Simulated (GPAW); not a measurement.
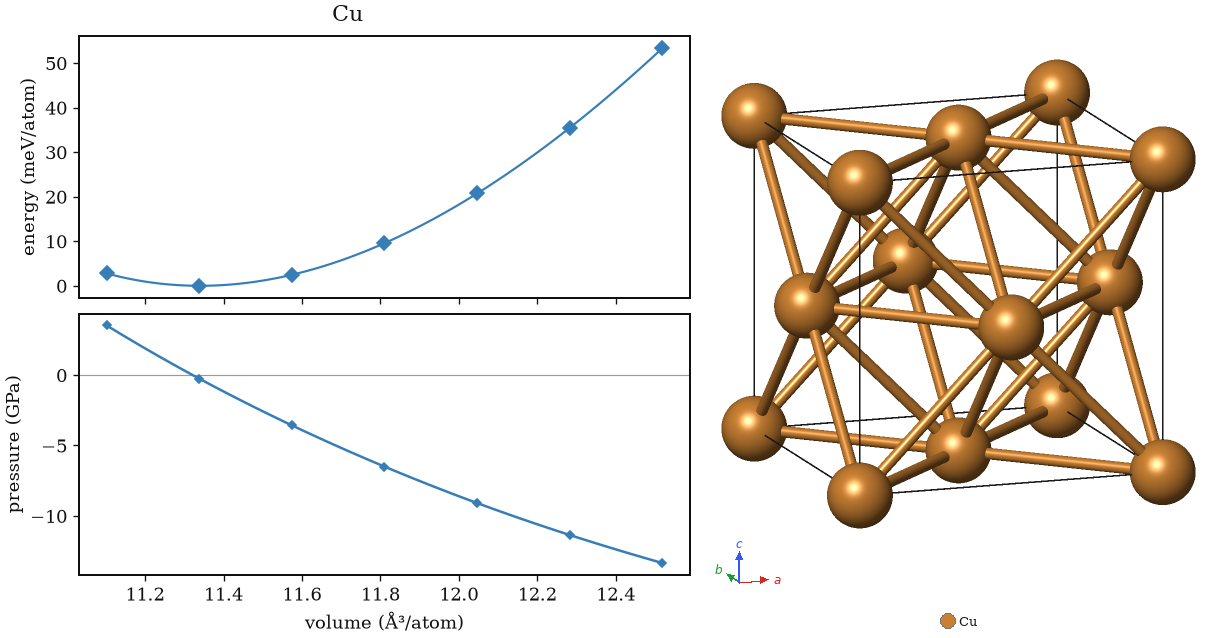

The figure shows the energy and pressure against volume for Cu, space group Fm-3m (No. 225). The conventional cell is drawn beside the plot.

Cell as given: a = 2.556 Å, b = 2.556 Å, c = 2.556 Å, α = 60.00°, β = 60.00°, γ = 60.00°; 1 atom.

Calculation (GPAW 26.7.0): PAW DFT in plane waves, on a grid or in atomic orbitals, no spin polarisation; energies at scaled volumes of the given cell, shape and fractions fixed, counted from the fit's minimum, third-order Birch-Murnaghan fit. Level: MS2.

| setting | value |
| --- | --- |
| k mesh | 13×13×13 |
| occupations | Fermi–Dirac |
| smearing width | 0.05 eV |
| potentials | GPAW PAW data sets (gpaw data 1.2.1) |
| wave cutoff | 600 eV |
| program settings | basis pw |

> What equilibrium volume and bulk modulus follow from the curve?

A third-order Birch–Murnaghan fit gives V0 = 11.34 Å³/atom, B0 = 171 GPa and B′ = 5.1.

> Read off the course of the pressure.

It falls from 3.53 GPa at volume 11.10 Å³/atom to −13.35 GPa at 12.52 Å³/atom, and changes sign near 11.32 Å³/atom.

Limits of the calculation: the fit and the printed pressures don't fully agree, or the minimum lies near the end of the range.

Time and hardware: the MS2 equation of state behind this needed 3.9 min (wall time) on one thread of Arm Neoverse V1. The host was shared with other jobs.
